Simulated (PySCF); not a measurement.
# Run report: FrH, geometry relaxation (part 2 of 2)

The same run, continued: FrH; RKS-wb97x/crenbl, optimize (PySCF 2.14.0). 

Geometry of the input (Å):
```
Fr 0.0000  0.0000  0.0000
H  0.0000  0.0000  2.2720
```

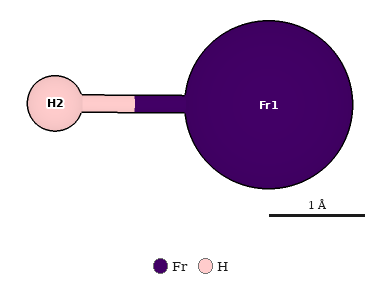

**Figure 1.** The input geometry (ball-and-stick view, seen on its broad side; atoms are numbered from 1 in the order of the input). Sticks mark near contacts.

Log, continued:
```
becke partition: Becke, JCP 88, 2547 (1988); DOI:10.1063/1.454033
pruning grids: <function nwchem_prune>
grids dens level: 3
symmetrized grids: False
atomic radii adjust function: <function treutler_atomic_radii_adjust>
small_rho_cutoff = 0
******** <class 'pyscf.dft.rks.RKS'> Newton solver flags ********
SCF tol = 1e-09
conv_tol_grad = None
max. SCF cycles = 50
direct_scf = True
direct_scf_tol = 1e-13
max_cycle_inner = 12
max_stepsize = 0.05
ah_start_tol = 1e+09
ah_level_shift = 0
ah_conv_tol = 1e-12
ah_lindep = 1e-14
ah_start_cycle = 1
ah_max_cycle = 40
ah_grad_trust_region = 2.5
kf_interval = 4
kf_trust_region = 5
canonicalization = True
Set conv_tol_grad to 3.16228e-05
tot grids = 36048
  HOMO = -0.223183639328447  LUMO = 0.0150131068031747  gap/eV = 6.48166
Initial guess E= -19.7729433269563  |g|= 0.00440933
macro= 0  E= -19.772959060248  delta_E= -1.57333e-05  |g|= 0.000213882  2 KF 8 JK
macro= 1  E= -19.7729590602481  delta_E= -1.10134e-13  |g|= 1.23718e-05  1 KF 2 JK
Canonicalize SCF orbitals
macro X = 2  E=-19.7729590602481  |g|= 1.23718e-05  total 4 KF 13 JK
converged SCF energy = -19.7729590602481

******** <class 'pyscf.grad.rhf.Gradients_Scanner'> for <class 'pyscf.scf.hf.SecondOrderRKS_Scanner'> ********
unit = Eh/Bohr
grid_response = True
--------------- SecondOrderRKS_Scanner gradients ---------------
         x                y                z
0 Fr     0.0000000000    -0.0000000000     0.0031166829
1 H    -0.0000000000     0.0000000000    -0.0031166829
----------------------------------------------
cycle 3: E = -19.7729590602  dE = -0.000961343  norm(grad) = 0.00440766
Step    2 : Displace = 4.268e-02/4.268e-02 (rms/max) Trust = 1.414e-01 (+) Grad = 3.117e-03/3.117e-03 (rms/max) E (change) = -19.7729590602 (-9.613e-04) Quality = 1.340
Hessian Eigenvalues: 3.58120e-02 5.00000e-02 5.00000e-02 ... 5.00000e-02 5.00000e-02 5.00000e-02

Geometry optimization cycle 4
Cartesian coordinates (Angstrom)
 Atom        New coordinates             dX        dY        dZ
  Fr  -0.000000   0.000000  -0.165710   -0.000000  0.000000 -0.023027
   H   0.000000  -0.000000   2.437710    0.000000 -0.000000  0.023027
New geometry
   1 Fr    -0.000000000000   0.000000000000  -0.165710449664 AA   -0.000000000000   0.000000000000  -0.313147365844 Bohr
   2 H      0.000000000000  -0.000000000000   2.437710449664 AA    0.000000000000  -0.000000000000   4.606605120855 Bohr

******** <class 'pyscf.scf.hf.SecondOrderRKS_Scanner'> ********
method = SecondOrderRKS_Scanner
initial guess = minao
damping factor = 0
level_shift factor = 0
DIIS = <class 'pyscf.scf.diis.CDIIS'>
diis_start_cycle = 1
diis_space = 8
diis_damp = 0
SCF conv_tol = 1e-09
SCF conv_tol_grad = None
SCF max_cycles = 50
direct_scf = True
direct_scf_tol = 1e-13
XC library pyscf.dft.libxc version 7.0.0
    S. Lehtola, C. Steigemann, M. J.T. Oliveira, and M. A.L. Marques.,  SoftwareX 7, 1–5 (2018)
XC functionals = wb97x
    J.-D. Chai and M. Head-Gordon.,  J. Chem. Phys. 128, 084106 (2008)
radial grids:
    Treutler-Ahlrichs [JCP 102, 346 (1995); DOI:10.1063/1.469408] (M4) radial grids

becke partition: Becke, JCP 88, 2547 (1988); DOI:10.1063/1.454033
pruning grids: <function nwchem_prune>
grids dens level: 3
symmetrized grids: False
atomic radii adjust function: <function treutler_atomic_radii_adjust>
small_rho_cutoff = 0
******** <class 'pyscf.dft.rks.RKS'> Newton solver flags ********
SCF tol = 1e-09
conv_tol_grad = None
max. SCF cycles = 50
direct_scf = True
direct_scf_tol = 1e-13
max_cycle_inner = 12
max_stepsize = 0.05
ah_start_tol = 1e+09
ah_level_shift = 0
ah_conv_tol = 1e-12
ah_lindep = 1e-14
ah_start_cycle = 1
ah_max_cycle = 40
ah_grad_trust_region = 2.5
kf_interval = 4
kf_trust_region = 5
canonicalization = True
Set conv_tol_grad to 3.16228e-05
tot grids = 36048
  HOMO = -0.222723397698258  LUMO = 0.013406806999708  gap/eV = 6.42543
Initial guess E= -19.7730884668507  |g|= 0.00240004
macro= 0  E= -19.7730930820794  delta_E= -4.61523e-06  |g|= 0.000123087  2 KF 7 JK
macro= 1  E= -19.7730930820795  delta_E= -6.75016e-14  |g|= 1.19035e-05  1 KF 2 JK
Canonicalize SCF orbitals
macro X = 2  E=-19.7730930820795  |g|= 1.19035e-05  total 4 KF 12 JK
converged SCF energy = -19.7730930820795

******** <class 'pyscf.grad.rhf.Gradients_Scanner'> for <class 'pyscf.scf.hf.SecondOrderRKS_Scanner'> ********
unit = Eh/Bohr
grid_response = True
--------------- SecondOrderRKS_Scanner gradients ---------------
         x                y                z
0 Fr    -0.0000000000     0.0000000000     0.0002305926
1 H     0.0000000000    -0.0000000000    -0.0002305926
----------------------------------------------
cycle 4: E = -19.7730930821  dE = -0.000134022  norm(grad) = 0.000326107
Step    3 : Displace = 2.303e-02/2.303e-02 (rms/max) Trust = 2.000e-01 (+) Grad = 2.306e-04/2.306e-04 (rms/max) E (change) = -19.7730930821 (-1.340e-04) Quality = 0.988
Hessian Eigenvalues: 3.31623e-02 5.00000e-02 5.00000e-02 ... 5.00000e-02 5.00000e-02 5.00000e-02

Geometry optimization cycle 5
Cartesian coordinates (Angstrom)
 Atom        New coordinates             dX        dY        dZ
  Fr  -0.000000   0.000000  -0.167550   -0.000000 -0.000000 -0.001840
   H   0.000000  -0.000000   2.439550    0.000000  0.000000  0.001840
New geometry
   1 Fr    -0.000000000000   0.000000000000  -0.167550252338 AA   -0.000000000000   0.000000000000  -0.316624089021 Bohr
   2 H      0.000000000000  -0.000000000000   2.439550252339 AA    0.000000000000  -0.000000000000   4.610081844034 Bohr

******** <class 'pyscf.scf.hf.SecondOrderRKS_Scanner'> ********
method = SecondOrderRKS_Scanner
initial guess = minao
damping factor = 0
level_shift factor = 0
DIIS = <class 'pyscf.scf.diis.CDIIS'>
diis_start_cycle = 1
diis_space = 8
diis_damp = 0
SCF conv_tol = 1e-09
SCF conv_tol_grad = None
SCF max_cycles = 50
direct_scf = True
direct_scf_tol = 1e-13
XC library pyscf.dft.libxc version 7.0.0
    S. Lehtola, C. Steigemann, M. J.T. Oliveira, and M. A.L. Marques.,  SoftwareX 7, 1–5 (2018)
XC functionals = wb97x
    J.-D. Chai and M. Head-Gordon.,  J. Chem. Phys. 128, 084106 (2008)
radial grids:
    Treutler-Ahlrichs [JCP 102, 346 (1995); DOI:10.1063/1.469408] (M4) radial grids

becke partition: Becke, JCP 88, 2547 (1988); DOI:10.1063/1.454033
pruning grids: <function nwchem_prune>
grids dens level: 3
symmetrized grids: False
atomic radii adjust function: <function treutler_atomic_radii_adjust>
small_rho_cutoff = 0
******** <class 'pyscf.dft.rks.RKS'> Newton solver flags ********
SCF tol = 1e-09
conv_tol_grad = None
max. SCF cycles = 50
direct_scf = True
direct_scf_tol = 1e-13
max_cycle_inner = 12
max_stepsize = 0.05
ah_start_tol = 1e+09
ah_level_shift = 0
ah_conv_tol = 1e-12
ah_lindep = 1e-14
ah_start_cycle = 1
ah_max_cycle = 40
ah_grad_trust_region = 2.5
kf_interval = 4
kf_trust_region = 5
canonicalization = True
Set conv_tol_grad to 3.16228e-05
tot grids = 36048
  HOMO = -0.222448646504577  LUMO = 0.0130019792136056  gap/eV = 6.40694
Initial guess E= -19.7730935117499  |g|= 0.000192679
macro= 0  E= -19.7730935413041  delta_E= -2.95542e-08  |g|= 0.000192679  1 KF 4 JK
macro= 1  E= -19.7730935413042  delta_E= -1.03029e-13  |g|= 1.02644e-05  1 KF 2 JK
Canonicalize SCF orbitals
macro X = 2  E=-19.7730935413042  |g|= 1.02644e-05  total 3 KF 9 JK
converged SCF energy = -19.7730935413042

******** <class 'pyscf.grad.rhf.Gradients_Scanner'> for <class 'pyscf.scf.hf.SecondOrderRKS_Scanner'> ********
unit = Eh/Bohr
grid_response = True
--------------- SecondOrderRKS_Scanner gradients ---------------
         x                y                z
0 Fr    -0.0000000000     0.0000000000    -0.0000124382
1 H     0.0000000000    -0.0000000000     0.0000124382
----------------------------------------------
cycle 5: E = -19.7730935413  dE = -4.59225e-07  norm(grad) = 1.75903e-05
Step    4 : Displace = 1.840e-03/1.840e-03 (rms/max) Trust = 2.828e-01 (+) Grad = 1.244e-05/1.244e-05 (rms/max) E (change) = -19.7730935413 (-4.592e-07) Quality = 0.573
Hessian Eigenvalues: 3.49511e-02 5.00000e-02 5.00000e-02 ... 5.00000e-02 5.00000e-02 5.00000e-02

Geometry optimization cycle 6
Cartesian coordinates (Angstrom)
 Atom        New coordinates             dX        dY        dZ
  Fr  -0.000000   0.000000  -0.167456    0.000000 -0.000000  0.000094
   H   0.000000  -0.000000   2.439456   -0.000000  0.000000 -0.000094
New geometry
   1 Fr    -0.000000000000   0.000000000000  -0.167456092084 AA   -0.000000000000   0.000000000000  -0.316446151929 Bohr
   2 H      0.000000000000  -0.000000000000   2.439456092085 AA    0.000000000000  -0.000000000000   4.609903906942 Bohr

******** <class 'pyscf.scf.hf.SecondOrderRKS_Scanner'> ********
method = SecondOrderRKS_Scanner
initial guess = minao
damping factor = 0
level_shift factor = 0
DIIS = <class 'pyscf.scf.diis.CDIIS'>
diis_start_cycle = 1
diis_space = 8
diis_damp = 0
SCF conv_tol = 1e-09
SCF conv_tol_grad = None
SCF max_cycles = 50
direct_scf = True
direct_scf_tol = 1e-13
XC library pyscf.dft.libxc version 7.0.0
    S. Lehtola, C. Steigemann, M. J.T. Oliveira, and M. A.L. Marques.,  SoftwareX 7, 1–5 (2018)
XC functionals = wb97x
    J.-D. Chai and M. Head-Gordon.,  J. Chem. Phys. 128, 084106 (2008)
radial grids:
    Treutler-Ahlrichs [JCP 102, 346 (1995); DOI:10.1063/1.469408] (M4) radial grids

becke partition: Becke, JCP 88, 2547 (1988); DOI:10.1063/1.454033
pruning grids: <function nwchem_prune>
grids dens level: 3
symmetrized grids: False
atomic radii adjust function: <function treutler_atomic_radii_adjust>
small_rho_cutoff = 0
******** <class 'pyscf.dft.rks.RKS'> Newton solver flags ********
SCF tol = 1e-09
conv_tol_grad = None
max. SCF cycles = 50
direct_scf = True
direct_scf_tol = 1e-13
max_cycle_inner = 12
max_stepsize = 0.05
ah_start_tol = 1e+09
ah_level_shift = 0
ah_conv_tol = 1e-12
ah_lindep = 1e-14
ah_start_cycle = 1
ah_max_cycle = 40
ah_grad_trust_region = 2.5
kf_interval = 4
kf_trust_region = 5
canonicalization = True
Set conv_tol_grad to 3.16228e-05
tot grids = 36048
  HOMO = -0.222422688067411  LUMO = 0.0129821862372637  gap/eV = 6.40569
Initial guess E= -19.7730935528636  |g|= 9.94801e-06
macro= 0  E= -19.7730935529392  delta_E= -7.56053e-11  |g|= 9.94801e-06  1 KF 3 JK
Canonicalize SCF orbitals
macro X = 1  E=-19.7730935529392  |g|= 9.94801e-06  total 2 KF 5 JK
converged SCF energy = -19.7730935529392

******** <class 'pyscf.grad.rhf.Gradients_Scanner'> for <class 'pyscf.scf.hf.SecondOrderRKS_Scanner'> ********
unit = Eh/Bohr
grid_response = True
--------------- SecondOrderRKS_Scanner gradients ---------------
         x                y                z
0 Fr     0.0000000000    -0.0000000000     0.0000001923
1 H    -0.0000000000     0.0000000000    -0.0000001923
----------------------------------------------
cycle 6: E = -19.7730935529  dE = -1.16351e-08  norm(grad) = 2.71919e-07
```

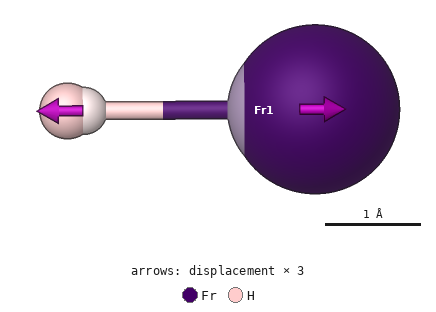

**Figure 2.** Start (faint) and end (solid) with the displacements as pink arrows, magnified 3 times (ball-and-stick view, seen at a tilt). The two geometries are laid on each other by the best rigid fit. The largest moves after the best rigid fit, 0.17 Å, are those of Fr1 and H2. Largest moves by element: H 0.17 Å, Fr 0.17 Å. Distances before and after: Fr1–H2 2.272 → 2.607 Å. (Atoms are counted from 1 in the order of the input.)

```
Step    5 : Displace = 9.416e-05/9.416e-05 (rms/max) Trust = 2.828e-01 (=) Grad = 1.923e-07/1.923e-07 (rms/max) E (change) = -19.7730935529 (-1.164e-08) Quality = 5.257
Hessian Eigenvalues: 3.49511e-02 5.00000e-02 5.00000e-02 ... 5.00000e-02 5.00000e-02 5.00000e-02
Converged! =D

    #| If this code has benefited your research, please support us by citing: |#
    #| Wang, L.-P.; Song, C.C. (2016) "Geometry optimization made simple with |#
    #| translation and rotation coordinates", J. Chem, Phys. 144, 214108.     |#
    #|                                     |#
optimised geometry (angstrom)
Fr         -0.00000000        0.00000000       -0.16745609
H           0.00000000       -0.00000000        2.43945609
orbital energies (hartree): [-0.5816 -0.5815 -0.2254  0.02    0.0458  0.0458]
```

Key numbers:

| quantity | value |
| --- | --- |
| outcome | converged |
| SCF energy at the first geometry | −19.764985 hartree |
| hardware | 1 CPU thread, shared host |
| wall time | 12 s |

Hardware used: one thread of Intel Xeon Platinum 8488C. The machine was shared with other jobs.
